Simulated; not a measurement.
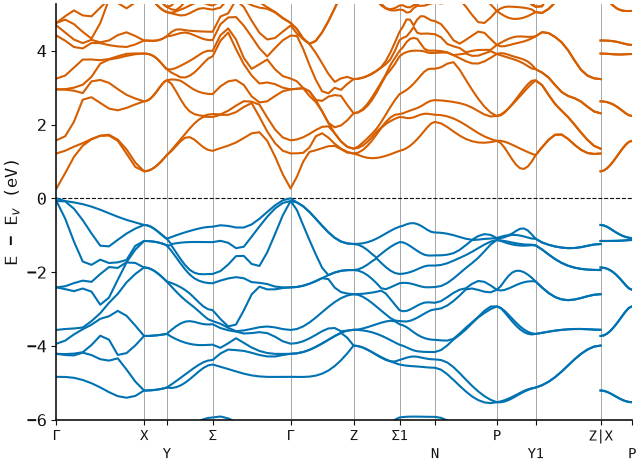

Band structure. Energies are counted from the top of the valence band.

> Which Bravais lattice do the labels of the path belong to?

A body-centred tetragonal lattice: the path Γ–X–Y–Σ–Γ–Z–Σ1–N–P–Y1–Z|X–P runs through the special points of its Brillouin zone.

Structure: chalcopyrite-type ZnGeAs2, space group I-42d, 8 atoms in the primitive cell; a = 5.670 Å, c = 11.150 Å (tetragonal axes).

Computed with an electronic-structure code: PBEsol, built-in PAW, no spin polarisation, no spin-orbit coupling, 7×7×7 k mesh, 420 eV cutoff, Fermi-Dirac smearing of 0.05 eV.

> Read off the fundamental gap and say whether it is direct.

A semiconductor. The gap along this path is 0.27 eV and direct: both edges lie at Γ.

> What are the direct gaps at Y, N and Z?

The direct gaps are 2.26 eV at Y, 3.00 eV at N and 2.45 eV at Z.

> How many bands meet at the valence-band top?

The top valence level at Γ is a single band, not degenerate (spin aside). The next level lies only 0.07 eV lower.

> How much do the top valence band and the lowest conduction band disperse along the path?

The top valence band spans 1.4 eV and the lowest conduction band 1.8 eV.

Spin-orbit coupling is left out, which matters for As and Ge. The PAW data sets were made with another functional. LDA, GGA and most meta-GGA functionals understate gaps. In reduced coordinates of the cell that was run, X is (0.5, −0.5, 0), Y is (0.5, −0.5, 0.129), Σ is (0.315, −0.315, 0.315), Z is (0.5, 0.5, −0.5), Σ1 is (0.685, 0.315, −0.315), N is (0.5, 0, 0), P is (0.75, −0.25, −0.25) and Y1 is (0.871, 0.129, −0.5).

The PBEsol band structure behind this (8 atoms in its input) took 57 s on 4 threads of Arm Neoverse V2, with a peak memory of 1.1 GiB. Launch command: `dft run input.yaml --threads 4 --pin off --max-ram 11264MiB --backend cpu --events-out ev --progress --plain --runs-dir out`. The host was shared, and the program was a development build.
